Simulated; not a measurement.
# Si3Sb4: from a guess to a relaxed structure, part 3 of 4

The task: take a trial cell of Si3Sb4 to zero force and stress.

DFT PBE, scalar-relativistic, plane waves, PAW. The steps go on from the part before.

### 4 Relaxation on the finer mesh

The end of the coarse run is made exact in the group found at a tolerance of 0.06 Å and reduced to its primitive cell.

input.yaml reads:

```yaml
crystal:
  lattice:
    - [3.8761438047, 0.0, 0.0]
    - [-1.9380719024, 3.3568390036, 0.0]
    - [0.0, 0.0, 13.1892315012]
  atoms:
    - { symbol: Si, position: [0.0, 0.0, 0.213097624] }
    - { symbol: Si, position: [0.0, 0.0, 0.786902376] }
    - { symbol: Si, position: [0.0, 0.0, 0.5] }
    - { symbol: Sb, position: [0.3333333333, 0.6666666667, 0.3724873847] }
    - { symbol: Sb, position: [0.6666666667, 0.3333333333, 0.6275126153] }
    - { symbol: Sb, position: [0.6666666667, 0.3333333333, 0.8989988905] }
    - { symbol: Sb, position: [0.3333333333, 0.6666666667, 0.1010011095] }
basis:
  ecutwfc: 420
kpoints:
  mp_grid: { grid: [12, 12, 4] }
hamiltonian:
  xc: pbe
scf:
  occupations: { method: gaussian, width: 0.1 }
output:
  forces: true
  stress: true
  eigenvalues: true
relax:
  adjacent_minimum: "off"
  f_tol: 0.01
  max_steps: 80
  cell: { stress_tol: 0.05 }
```

Started as:

```sh
dft run input.yaml --threads 1 --pin off --max-ram 2048MiB --backend cpu --events-out ev --progress --plain --runs-dir out
```

The log of the run:

```text
Warning: RAYON_NUM_THREADS=1 ignored (pool sized by the plan → 1); use --threads N
Engine: dft, aarch64-unknown-linux-gnu
Pseudopotentials: kind: paw
Pseudopotential: Si, paw, valence charge 4, recommended cutoff 420 eV (normal), Si.paw
Pseudopotential: Sb, paw, valence charge 15, recommended cutoff 420 eV (normal), Sb.paw
Functional definition: PBE
  parameter kappa = 0.804
  parameter beta = 0.06672455060314922
  exchange = pbe_x(kappa = kappa, mu = beta*pi^2/3)
  correlation = pbe_c(beta = beta)
Crystal: 7 atoms, lattice volume = 171.613 Å³
Basis set: ecut = 420 eV, 3357 PW (Γ), exchange–correlation on 54×54×180 points (8 copies of the dense FFT grid, shifted against one another)
Bands: 44, of which v1, the nominal top of the filled ones, is band 36 counted from 1 (35 counted from 0)
Symmetry: 12 space group operations
Space group: P-3m1 (ITA 164), of the structure as read, at distance tolerance 5.6e-5 Å
k-points: 69 of 576
Non-local potential: Si, projectors of the file, l = 0: 2, l = 1: 2, l = 2: 2
Non-local potential: Sb, projectors of the file, l = 0: 2, l = 1: 2, l = 2: 2, l = 3: 2
PAW form: soft (Blöchl's): semilocal exchange-correlation on the pseudo side does not see the compensation charge
PAW one-centre angular grid: Si, 110 points (default); XC on 64 Gauss nodes
PAW one-centre angular grid: Sb, 590 points (default); XC on 64 Gauss nodes
Initial density: superposition of atomic densities (neutral atoms: chi_scale 0, normalization atom), corrected by the library's trained network
Initial wavefunctions: pseudopotential atomic-orbital guess
Functional: x = pbe(κ = 0.804, μ = 0.2195149727645171), c = pbe(β = 0.06672455060314922)
SCF iter   1: F=—  HF=-27842.991376 eV  |F-HF|=—  |Δ(HF+E_count)|=         —  Δρ=2.67e-3  dr2=7.64e-2  ethr=1.77e-3  ⟨swp⟩=7.4  Hψ=12954  notcnv=0  defer=1
preconditioner: auto → Kerker (q_TF=auto, 2.361 Å⁻¹)  [metal: Δε(μ)=0.010 eV  Ē_g=7.408 eV  σ=0.100 eV  W_gap=0.06  n_scr=50 (ndim 8)  ℏωp=16.0 eV  f_vac=0.000  D(μ)=4.08/eV (n_scr^D=26)]
SCF iter   2: F=—  HF=-27842.987159 eV  |F-HF|=—  |Δ(HF+E_count)|=   4.22e-3  Δρ=1.59e-3  dr2=3.16e-2  ethr=1.06e-4  ⟨swp⟩=1.0  Hψ=3588  notcnv=0  defer=2
SCF iter   3: F=—  HF=-27842.986201 eV  |F-HF|=—  |Δ(HF+E_count)|=   9.58e-4  Δρ=7.41e-4  dr2=8.55e-4  ethr=4.39e-5  ⟨swp⟩=2.2  Hψ=3736  notcnv=0  defer=2
SCF iter   4: F=—  HF=-27842.985773 eV  |F-HF|=—  |Δ(HF+E_count)|=   4.28e-4  Δρ=2.99e-4  dr2=1.95e-4  ethr=1.19e-6  ⟨swp⟩=2.0  Hψ=5001  notcnv=0  defer=2
SCF iter   5: F=—  HF=-27842.985730 eV  |F-HF|=—  |Δ(HF+E_count)|=   4.31e-5  Δρ=1.04e-4  dr2=3.72e-5  ethr=2.71e-7  ⟨swp⟩=2.0  Hψ=5347  notcnv=0  defer=2
SCF iter   6: F=—  HF=-27842.985706 eV  |F-HF|=—  |Δ(HF+E_count)|=   2.39e-5  Δρ=2.50e-5  dr2=1.71e-6  ethr=5.17e-8  ⟨swp⟩=3.0  Hψ=5575  notcnv=0  defer=2
SCF iter   7: F=—  HF=-27842.985707 eV  |F-HF|=—  |Δ(HF+E_count)|=   2.37e-7  Δρ=9.14e-6  dr2=4.23e-7  ethr=2.37e-9  ⟨swp⟩=2.3  Hψ=5317  notcnv=0  defer=2
SCF iter   8: F=-27842.985707 eV  HF=-27842.985707 eV  |F-HF|=2.90e-9  |Δ(HF+E_count)|=   1.84e-8  Δρ=3.01e-6  dr2=1.79e-8  ethr=1.39e-10  ⟨swp⟩=8.6  Hψ=13973  notcnv=0
SCF 1 converged in 8 iterations: F = -27842.985707 eV  dr2 = 1.79e-8
relax step   1: F+E_penalty+E_count = -27842.98570654 eV  Δ(F+E_penalty+E_count) = +0.000e0 eV  max|allowed force component| = 2.032e-1 eV/Å  Δτ_max = 0.0000 Å  P = +0.106 GPa  Ω = 171.613 Å³  (8 SCF iters, dr2 threshold 1.00e-7 eV, accepted)
Crystal: 7 atoms, lattice volume = 167.354 Å³
Basis set: ecut = 420 eV, 3295 PW (Γ), exchange–correlation on 54×54×180 points (8 copies of the dense FFT grid, shifted against one another)
Initial density: handed on by an earlier stage of this run
Initial wavefunctions: those handed on with the density
iter 1 solved again at ethr=6.18e-5 eV; its pass at ethr=3.10e-3 eV (dr2=4.45e-2 eV) is discarded
SCF iter   1: F=—  HF=-27842.937533 eV  |F-HF|=—  |Δ(HF+E_count)|=         —  Δρ=5.93e-3  dr2=4.48e-2  ethr=6.18e-5  ⟨swp⟩=2.0  Hψ=16182  notcnv=0
preconditioner: auto → Kerker (q_TF=auto, 2.371 Å⁻¹)  [metal: Δε(μ)=0.010 eV  Ē_g=7.485 eV  σ=0.100 eV  W_gap=0.05  n_scr=38 (ndim 8)  ℏωp=16.2 eV  f_vac=0.000  D(μ)=4.18/eV (n_scr^D=38)]
SCF iter   2: F=—  HF=-27842.935348 eV  |F-HF|=—  |Δ(HF+E_count)|=   2.19e-3  Δρ=3.56e-3  dr2=1.73e-2  ethr=6.18e-5  ⟨swp⟩=1.0  Hψ=3036  notcnv=0
SCF iter   3: F=—  HF=-27842.934550 eV  |F-HF|=—  |Δ(HF+E_count)|=   7.99e-4  Δρ=2.84e-4  dr2=2.12e-4  ethr=2.41e-5  ⟨swp⟩=2.0  Hψ=3619  notcnv=0
SCF iter   4: F=—  HF=-27842.934578 eV  |F-HF|=—  |Δ(HF+E_count)|=   2.85e-5  Δρ=7.87e-5  dr2=1.35e-5  ethr=2.95e-7  ⟨swp⟩=2.1  Hψ=4203  notcnv=0
SCF iter   5: F=—  HF=-27842.934580 eV  |F-HF|=—  |Δ(HF+E_count)|=   2.43e-6  Δρ=2.42e-5  dr2=2.18e-6  ethr=1.88e-8  ⟨swp⟩=2.2  Hψ=5406  notcnv=0
SCF iter   6: F=-27842.934580 eV  HF=-27842.934580 eV  |F-HF|=1.91e-7  |Δ(HF+E_count)|=   2.79e-8  Δρ=7.53e-6  dr2=3.24e-7  ethr=9.72e-10  ⟨swp⟩=8.0  Hψ=12915  notcnv=0
SCF 2 converged in 6 iterations: F = -27842.934580 eV  dr2 = 3.24e-7
relax step   2: F+E_penalty+E_count = -27842.93458031 eV  Δ(F+E_penalty+E_count) = +5.113e-2 eV  max|allowed force component| = 4.661e-1 eV/Å  Δτ_max = 0.1930 Å  P = +0.547 GPa  Ω = 167.354 Å³  energy of the carried Pulay correction = +8.576e-4 eV  (6 SCF iters, dr2 threshold 7.00e-7 eV, rejected (line search))
Crystal: 7 atoms, lattice volume = 170.586 Å³
Basis set: ecut = 420 eV, 3355 PW (Γ), exchange–correlation on 54×54×180 points (8 copies of the dense FFT grid, shifted against one another)
iter 1 solved again at ethr=3.94e-5 eV; its pass at ethr=3.10e-3 eV (dr2=2.84e-2 eV) is discarded
SCF iter   1: F=—  HF=-27843.001217 eV  |F-HF|=—  |Δ(HF+E_count)|=         —  Δρ=4.62e-3  dr2=2.81e-2  ethr=3.94e-5  ⟨swp⟩=1.3  Hψ=17287  notcnv=0
preconditioner: auto → Kerker (q_TF=auto, 2.363 Å⁻¹)  [metal: Δε(μ)=0.006 eV  Ē_g=7.416 eV  σ=0.100 eV  W_gap=0.03  n_scr=50 (ndim 8)  ℏωp=16.1 eV  f_vac=0.000  D(μ)=4.18/eV (n_scr^D=38)]
SCF iter   2: F=—  HF=-27842.999558 eV  |F-HF|=—  |Δ(HF+E_count)|=   1.66e-3  Δρ=2.69e-3  dr2=1.03e-2  ethr=3.90e-5  ⟨swp⟩=1.0  Hψ=3036  notcnv=0
SCF iter   3: F=—  HF=-27842.999152 eV  |F-HF|=—  |Δ(HF+E_count)|=   4.06e-4  Δρ=2.28e-4  dr2=1.16e-4  ethr=1.43e-5  ⟨swp⟩=2.0  Hψ=3596  notcnv=0
SCF iter   4: F=—  HF=-27842.999192 eV  |F-HF|=—  |Δ(HF+E_count)|=   4.01e-5  Δρ=8.58e-5  dr2=1.64e-5  ethr=1.61e-7  ⟨swp⟩=2.0  Hψ=4130  notcnv=0
SCF iter   5: F=—  HF=-27842.999193 eV  |F-HF|=—  |Δ(HF+E_count)|=   6.37e-7  Δρ=2.10e-5  dr2=1.85e-6  ethr=2.28e-8  ⟨swp⟩=2.1  Hψ=4025  notcnv=0
SCF iter   6: F=—  HF=-27842.999193 eV  |F-HF|=—  |Δ(HF+E_count)|=   8.40e-7  Δρ=6.63e-6  dr2=2.20e-7  ethr=2.57e-9  ⟨swp⟩=2.9  Hψ=5653  notcnv=0
SCF iter   7: F=—  HF=-27842.999193 eV  |F-HF|=—  |Δ(HF+E_count)|=   1.83e-8  Δρ=2.24e-6  dr2=3.24e-8  ethr=3.05e-10  ⟨swp⟩=2.9  Hψ=5869  notcnv=0
SCF iter   8: F=—  HF=-27842.999193 eV  |F-HF|=—  |Δ(HF+E_count)|=   1.86e-9  Δρ=8.68e-7  dr2=3.42e-9  ethr=4.50e-11  ⟨swp⟩=2.7  Hψ=5570  notcnv=0
SCF iter   9: F=—  HF=-27842.999193 eV  |F-HF|=—  |Δ(HF+E_count)|=  1.75e-10  Δρ=2.49e-7  dr2=4.37e-10  ethr=4.75e-12  ⟨swp⟩=2.5  Hψ=4846  notcnv=0
SCF iter  10: F=-27842.999193 eV  HF=-27842.999193 eV  |F-HF|=0.00e0  |Δ(HF+E_count)|=  1.46e-11  Δρ=8.92e-8  dr2=2.63e-11  ethr=1.00e-12  ⟨swp⟩=5.4  Hψ=10387  notcnv=0
SCF 3 converged in 10 iterations: F = -27842.999193 eV  dr2 = 2.63e-11
relax step   3: F+E_penalty+E_count = -27842.99919348 eV  Δ(F+E_penalty+E_count) = -1.349e-2 eV  max|allowed force component| = 7.219e-2 eV/Å  Δτ_max = 0.0497 Å  P = +0.058 GPa  Ω = 170.586 Å³  energy of the carried Pulay correction = +2.047e-4 eV  (10 SCF iters, accepted)
[... 10 lines left out ...]
relax step   4: F+E_penalty+E_count = -27843.00139810 eV  Δ(F+E_penalty+E_count) = -2.205e-3 eV  max|allowed force component| = 1.558e-1 eV/Å  Δτ_max = 0.0472 Å  P = -0.137 GPa  Ω = 170.196 Å³  energy of the carried Pulay correction = +2.830e-4 eV  (6 SCF iters, dr2 threshold 3.26e-7 eV, accepted)
[... 10 lines left out ...]
relax step   5: F+E_penalty+E_count = -27843.00786635 eV  Δ(F+E_penalty+E_count) = -6.468e-3 eV  max|allowed force component| = 4.246e-2 eV/Å  Δτ_max = 0.0187 Å  P = +0.047 GPa  Ω = 169.317 Å³  energy of the carried Pulay correction = +4.596e-4 eV  (6 SCF iters, dr2 threshold 7.00e-7 eV, accepted)
[... 10 lines left out ...]
relax step   6: F+E_penalty+E_count = -27843.00823352 eV  Δ(F+E_penalty+E_count) = -3.672e-4 eV  max|allowed force component| = 2.564e-2 eV/Å  Δτ_max = 0.0185 Å  P = -0.091 GPa  Ω = 169.439 Å³  energy of the carried Pulay correction = +4.350e-4 eV  (6 SCF iters, dr2 threshold 1.13e-7 eV, accepted)
[... 8 lines left out ...]
relax step   7: F+E_penalty+E_count = -27843.00859152 eV  Δ(F+E_penalty+E_count) = -3.580e-4 eV  max|allowed force component| = 2.715e-3 eV/Å  Δτ_max = 0.0034 Å  P = +0.007 GPa  Ω = 169.279 Å³  energy of the carried Pulay correction = +4.674e-4 eV  (4 SCF iters, dr2 threshold 1.65e-7 eV, accepted)
Initial wavefunctions: pseudopotential atomic-orbital guess (no wavefunctions were taken with the density)
iter 1 solved again at ethr=5.39e-7 eV; its pass at ethr=3.10e-3 eV (dr2=3.88e-4 eV) is discarded
SCF iter   1: F=—  HF=-27843.008120 eV  |F-HF|=—  |Δ(HF+E_count)|=         —  Δρ=1.78e-5  dr2=2.27e-7  ethr=5.39e-7  ⟨swp⟩=3.0  Hψ=19710  notcnv=0
eigensolver tolerance schedule: the retry pair's looser diagonalisation over-reported the residual by 1707.00 of it (diagonalisation noise at 0.42 of the residual, at the tolerance the schedule requests for it); recorded, not acted on — ethr = c·dr2/N_el stays at c = 1.0e-1
SCF iter   2: F=—  HF=-27843.008113 eV  |F-HF|=—  |Δ(HF+E_count)|=   6.75e-6  Δρ=1.03e-5  dr2=1.02e-7  ethr=3.15e-10  ⟨swp⟩=3.0  Hψ=6317  notcnv=0
SCF iter   3: F=—  HF=-27843.008114 eV  |F-HF|=—  |Δ(HF+E_count)|=   9.72e-8  Δρ=2.46e-6  dr2=2.53e-8  ethr=1.42e-10  ⟨swp⟩=2.4  Hψ=4675  notcnv=0
SCF iter   4: F=—  HF=-27843.008114 eV  |F-HF|=—  |Δ(HF+E_count)|=  9.53e-10  Δρ=1.58e-6  dr2=7.38e-9  ethr=3.52e-11  ⟨swp⟩=2.3  Hψ=4222  notcnv=0
SCF iter   5: F=—  HF=-27843.008114 eV  |F-HF|=—  |Δ(HF+E_count)|=  7.35e-10  Δρ=5.48e-7  dr2=4.66e-10  ethr=1.03e-11  ⟨swp⟩=2.0  Hψ=3834  notcnv=0
SCF iter   6: F=-27843.008114 eV  HF=-27843.008114 eV  |F-HF|=1.46e-11  |Δ(HF+E_count)|=  2.91e-11  Δρ=7.81e-8  dr2=1.11e-11  ethr=1.00e-12  ⟨swp⟩=4.3  Hψ=13235  notcnv=0
SCF 8 converged in 6 iterations: F = -27843.008114 eV  dr2 = 1.11e-11
relax step   8: F+E_penalty+E_count = -27843.00811357 eV  Δ(F+E_penalty+E_count) = +4.780e-4 eV  max|allowed force component| = 2.706e-3 eV/Å  Δτ_max = 0.0000 Å  P = +0.007 GPa  Ω = 169.279 Å³  stress off target by 8.54e-3 GPa  SCF on the basis re-selected at this cell (its energy is not comparable with the rows above)  (6 SCF iters)
basis re-selected at this cell: Δ(F+E_penalty+E_count) = +4.780e-4 eV, ΔP = +0.000 GPa vs the last step (what re-selecting the basis moved, of the pressure what is left beyond the Pulay correction that the steps carried, after the strain that the cell walked since its last selection, with what the two solves' SCF thresholds leave and, on support functions, any second-order correction that the steps lacked; it is no measure of the basis error at this ecutwfc). This SCF's stress stands 8.54e-3 GPa from its target on what of the cell is left free (relax.cell.stress_tol is 5.00e-2 GPa) and its largest allowed force component is 2.71e-3 eV/Å (relax.f_tol is 1.00e-2 eV/Å): within both
SCF converged after 6 iterations
Free energy (F): -27843.008114 eV
Harris-Foulkes:  -27843.008114 eV  (|F-HF|=1.46e-11)
Internal energy: -27842.989402 eV  (E = F + TS)
E sigma→0 (E₀):  -27842.998758 eV
Entropy (-TS):   -0.018712 eV (-2.673 meV/atom)
Fermi energy:    9.553462 eV
--- Per-component energies (eV) ---
  E_band       = -636.648208
  E_kinetic    = 943.759638
  E_local      = -6719.960573  (includes V_loc(G=0)·N_el)
  E_nonlocal   = 1526.978610
  E_hartree    = 3060.841751
  E_xc         = -718.265475
  E_vxc        = -523.827383  (∫ρ·V_xc dr)
  E_paw        = -19839.045906  (= ΣΔE_a)
  E_vpaw       = -1985.282000  (= ΣTr[D̂ρ^β])
  E_aug_tail   = 0.000016  (compensation charges beyond the density's cutoff)
  E_ewald      = -6097.297464
  E_smearing   = -0.018712  (= −TS)
  E_closure    = -0.000000  (closes the sum)
  Σ components = -27843.008114   (vs F -27843.008114, Δ=0.00e0)
--- Forces (eV/Å), atoms counted from 1 ---
  atom   1  Si    -0.00000000     0.00000000    -0.00053881
  atom   2  Si     0.00000000    -0.00000000     0.00053881
  atom   3  Si    -0.00000000     0.00000000     0.00000000
  atom   4  Sb     0.00000000     0.00000000     0.00270551
  atom   5  Sb     0.00000000     0.00000000    -0.00270551
  atom   6  Sb     0.00000000    -0.00000000    -0.00066122
  atom   7  Sb     0.00000000     0.00000000     0.00066122
  max |Σ_I F_I| component: 1.16e-18 eV/Å
--- Stress (GPa, compression-positive) ---
        0.005861      -0.000000      -0.000000
       -0.000000       0.005861       0.000000
       -0.000000       0.000000       0.008538
  P = ⅓ Tr σ = 0.0068 GPa (0.068 kbar)
--- Band table (eV; the first three rows and the last of 69) ---
  k-point 0: bands = ["-19.5261", "-19.5242", "-19.5201", "-19.5201", "-19.5192", "-19.5192", "-19.5150", "-19.5150", "-19.5114", "-19.5114", "-19.4436", "-19.4436", "-19.4268", "-19.4125", "-19.4107", "-19.4107", "-19.3938", "-19.3938", "-19.3902", "-19.3902", "-3.0341", "-2.2327", "-2.1550", "-0.3077", "1.5871", "4.8706", "5.0569", "9.0812", "9.0812", "9.1455", "9.1455", "9.3847", "9.4099", "10.0225", "10.0225", "10.5291", "10.5291", "11.5601", "11.6735", "11.9412", "11.9412", "12.7701", "12.7701", "12.8812"]
  k-point 1: bands = ["-19.5262", "-19.5241", "-19.5201", "-19.5201", "-19.5192", "-19.5192", "-19.5150", "-19.5150", "-19.5114", "-19.5114", "-19.4436", "-19.4436", "-19.4268", "-19.4124", "-19.4107", "-19.4107", "-19.3938", "-19.3938", "-19.3902", "-19.3902", "-2.9815", "-2.5561", "-1.7511", "-0.5799", "1.9732", "3.8371", "6.1351", "8.4977", "9.0197", "9.0197", "9.2434", "9.2434", "9.9175", "9.9175", "10.0706", "10.6205", "10.6205", "11.1954", "11.9261", "11.9261", "11.9971", "12.7454", "12.7454", "12.8504"]
  k-point 2: bands = ["-19.5262", "-19.5240", "-19.5201", "-19.5201", "-19.5192", "-19.5192", "-19.5150", "-19.5150", "-19.5115", "-19.5115", "-19.4436", "-19.4436", "-19.4268", "-19.4124", "-19.4107", "-19.4107", "-19.3938", "-19.3938", "-19.3902", "-19.3902", "-2.8496", "-2.7911", "-1.4000", "-0.9382", "2.7483", "2.8780", "7.0596", "7.6554", "8.9902", "8.9902", "9.3198", "9.3198", "9.8190", "9.8190", "10.4294", "10.6962", "10.6962", "10.9049", "11.9097", "11.9097", "12.2264", "12.6254", "12.7187", "12.7187"]
  k-point 68: bands = ["-19.5264", "-19.5224", "-19.5224", "-19.5195", "-19.5155", "-19.5155", "-19.5088", "-19.5076", "-19.5063", "-19.5063", "-19.4499", "-19.4313", "-19.4313", "-19.4035", "-19.4035", "-19.4016", "-19.3942", "-19.3899", "-19.3899", "-19.3883", "0.0710", "0.0710", "0.9393", "0.9393", "1.4194", "1.8123", "2.5301", "4.9901", "4.9901", "5.0050", "5.1635", "5.1635", "7.2805", "7.7953", "7.7953", "8.0056", "8.4922", "8.4922", "12.3082", "12.5756", "12.6272", "12.6272", "13.7402", "13.7402"]
--- Relaxed structure (7 steps of the walk, 6 accepted, 1 SCFs on fresh bases) ---
  F+E_penalty+E_count = -27843.00811357 eV   max|allowed force component| = 2.706e-3 eV/Å   (the final SCF, on the basis selected at the relaxed cell)
  cell:  # Å, volume = 169.2786 Å³
    - [3.8830709910601695, 2.8919037376124846e-11, -2.501145285836305e-45]
    - [-1.9415354955551294, 3.362838122942064, -2.9084462714592296e-34]
    - [3.257912949711282e-84, -1.1427468264683018e-33, 12.96345607213083]
  atoms:
    - { symbol: Si, position: [-3.961356358351922e-34, 5.891010416693748e-35, 0.21198816354121966] }
    - { symbol: Si, position: [4.384620193965013e-34, -6.061764341841839e-35, 0.7880118364587804] }
    - { symbol: Si, position: [1.0580173467612807e-36, 3.4150785021424017e-37, 0.5] }
    - { symbol: Sb, position: [0.33333333333333337, 0.6666666666666667, 0.3691030891108554] }
    - { symbol: Sb, position: [0.6666666666666666, 0.3333333333333334, 0.6308969108891443] }
    - { symbol: Sb, position: [0.6666666666666666, 0.3333333333333334, 0.9058803392681677] }
    - { symbol: Sb, position: [0.33333333333333337, 0.6666666666666667, 0.09411966073183245] }
```

Wall time 3.7 min (1 thread of Arm Neoverse V2, shared host); peak memory 0.65 GiB.

Relaxation path:

| step | energy from step 1 (eV/cell) | largest force component (eV/Å) | pressure (GPa) | volume (Å³) |
| --- | --- | --- | --- | --- |
| 1 | 0.0000 | 0.2032 | 0.11 | 171.61 |
| 2 | 0.0511 | 0.4661 | 0.55 | 167.35 |
| 3 | -0.0135 | 0.0722 | 0.06 | 170.59 |
| 4 | -0.0157 | 0.1558 | -0.14 | 170.20 |
| 5 | -0.0222 | 0.0425 | 0.05 | 169.32 |
| 6 | -0.0225 | 0.0256 | -0.09 | 169.44 |
| 7 | -0.0229 | 0.0027 | 0.01 | 169.28 |
| 8 | -0.0224 | 0.0027 | 0.01 | 169.28 |

Step 1 is the start. Step 8 repeats the geometry before it on a plane-wave basis chosen anew for that cell, so its energy need not be comparable with the rows above. Step 2 was tried and not accepted.

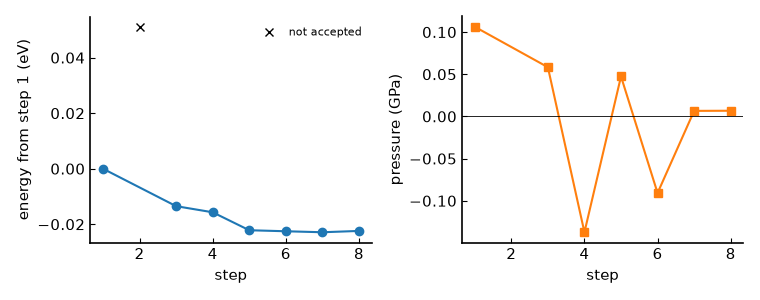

Energy and pressure along the relaxation.

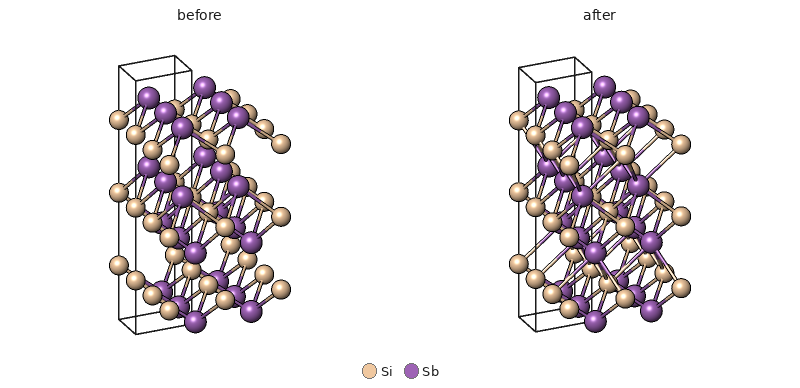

The structure before (left) and after (right) the relaxation, drawn at the same scale.

|  | before | after | change |
| --- | --- | --- | --- |
| a (Å) | 3.876 | 3.883 | +0.2 % |
| b (Å) | 3.876 | 3.883 | +0.2 % |
| c (Å) | 13.189 | 12.963 | -1.7 % |
| volume (Å³/atom) | 24.52 | 24.18 | -1.4 % |
| shortest distance (Å) | 2.682 | 2.713 | +1.2 % |
| space group (0.01 Å) | P-3m1 | P-3m1 | same |

The run keeps the 12 symmetry operations of the start, so it could not have lowered the symmetry.

(Part 3 of 4 ends here.)
